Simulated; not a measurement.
## Run report: PbO₄, single-point calculation

- system: PbO₄, multiplicity 3
- method: UKS PBE-D4/def2-SVP

The geometry comes from this level: PBE-D4/def2-SVP.

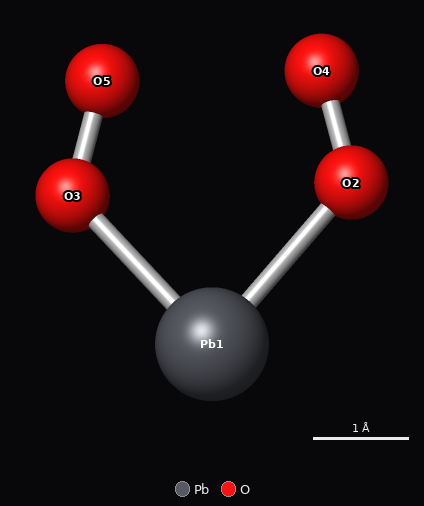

Figure 1. The structure as given in the input (ball-and-stick view, seen at a tilt; atoms are numbered from 1 in the order of the input). Sticks mark near contacts.

Input:
```yaml
crystal:
  periodic: [false, false, false]
  atoms:
    - {symbol: Pb, position_ang: [-0.961930, 0.419010, 1.536773]}
    - {symbol: O, position_ang: [-1.144491, 0.654236, -0.705612]}
    - {symbol: O, position_ang: [0.982979, -0.583893, 0.963638]}
    - {symbol: O, position_ang: [-0.275194, 0.242320, -1.554040]}
    - {symbol: O, position_ang: [1.398635, -0.731671, -0.240759]}
basis:
  gaussian: {orbitals: def2-SVP, initial_orbitals: start.molden}
magnetization: {spin_polarized: true, initial_magnetization: 2}
hamiltonian: {xc: pbe, dispersion: d4}
output: {orbitals: {seedname: orbitals}}
```

Machine: 4 threads of Arm Neoverse V2, 23 GiB of memory available, shared host.

Command:
```bash
dft run in.yaml --threads 4 --pin off --events-out ev --progress --plain --max-ram 4787MiB
```

The program's output:
```
Functional definition: PBE
  name "PBE"
  cite "Perdew, Burke & Ernzerhof, Phys. Rev. Lett. 77, 3865 (1996) doi:10.1103/PhysRevLett.77.3865"
  parent pbe
  parameter kappa = 0.804
  parameter beta = 0.06672455060314922
  exchange = pbe_x(kappa = kappa, mu = beta*pi^2/3)
  correlation = pbe_c(beta = beta)
868 factors; their error is unknown
mean field evaluation 1: about -13417.1420 eV, gradient 4.7e-2 eV
mean field evaluation 2: about -13417.1249 eV, gradient 8.4e-5 eV
mean field evaluation 4: about -13267.7969 eV, gradient 1.4e2 eV
mean field evaluation 8: about -13416.3193 eV, gradient 1.2e1 eV
mean field evaluation 16: about -13417.1249 eV, gradient 3.0e-3 eV
mean field evaluation 32: about -13413.7443 eV, gradient 1.1e1 eV
mean field evaluation 64: about -13416.8839 eV, gradient 1.9e0 eV
mean field -13417.12492848 eV, -493.0702466678 hartree, gradient 8.4e-5 eV, S^2 2.226488; 5 other end points of the search recorded, 0 dependent functions left out
reference -13417.12495757 eV, -493.0702477369 hartree; 28, 26 occupied and 54, 56 virtual orbitals, 868 factors
Total energy: -13417.25005761 eV, -493.0748450784 hartree
```

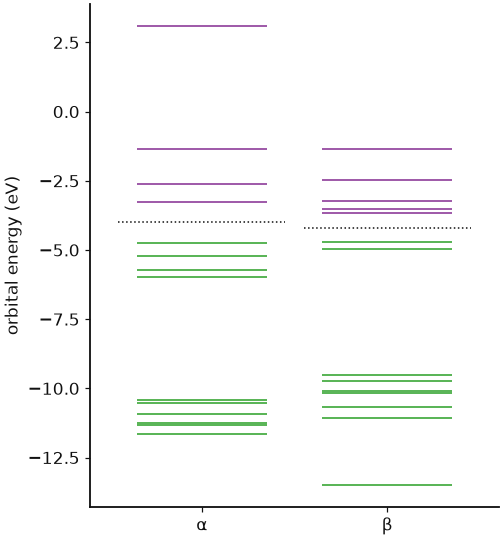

Figure 2. Orbital energies near the frontier for α and β spins; the dotted line parts filled from empty levels, and levels within 0.02 eV of each other stand side by side. α: highest filled −4.75 eV, lowest empty −3.26 eV, 1.49 eV apart; β: highest filled −4.72 eV, lowest empty −3.68 eV, 1.04 eV apart.

Key numbers:

```csv
quantity,value
outcome,converged
total energy,−13417.2501 eV
mean-field energy,−13417.1250 eV
dispersion energy,−0.1251 eV
⟨S²⟩,2.226
SCF solution under orbital rotations,stable
HOMO (either spin),−4.72 eV
LUMO (either spin),−3.68 eV
wall time,2.8 s (CPU time 9.8 s)
peak memory,0.17 GiB
```

Notes:

⟨S²⟩ is 2.23 against 2.00 for a pure state: the solution is spin-contaminated.
